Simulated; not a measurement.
# Zone-centre vibrations of LaN

LaN (space group P4/nmm, No. 129), a = 4.359 Å and c = 3.550 Å. The modes were computed with LDA by linear response. Each line is drawn with a width of 8 cm⁻¹, chosen for the plot; the lines are those of transverse modes, and the longitudinal ones of polar modes lie higher.

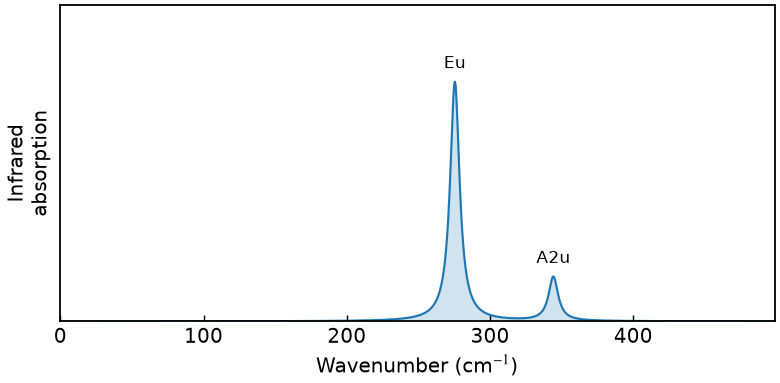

The primitive cell has four atoms, so there are 9 optical modes at the zone centre; they fall on six frequencies. In the infrared spectrum the Eu mode at 275.4 cm⁻¹ stands out.

LaN normally takes another structure (Fm3̄m).

Measured cost: 29 s on 4 threads of Intel Xeon Platinum 8488C (Sapphire Rapids), shared host (DFPT phonons, LDA, LaN, 4 atoms, k-mesh 6×6×8, cutoff 420 eV).
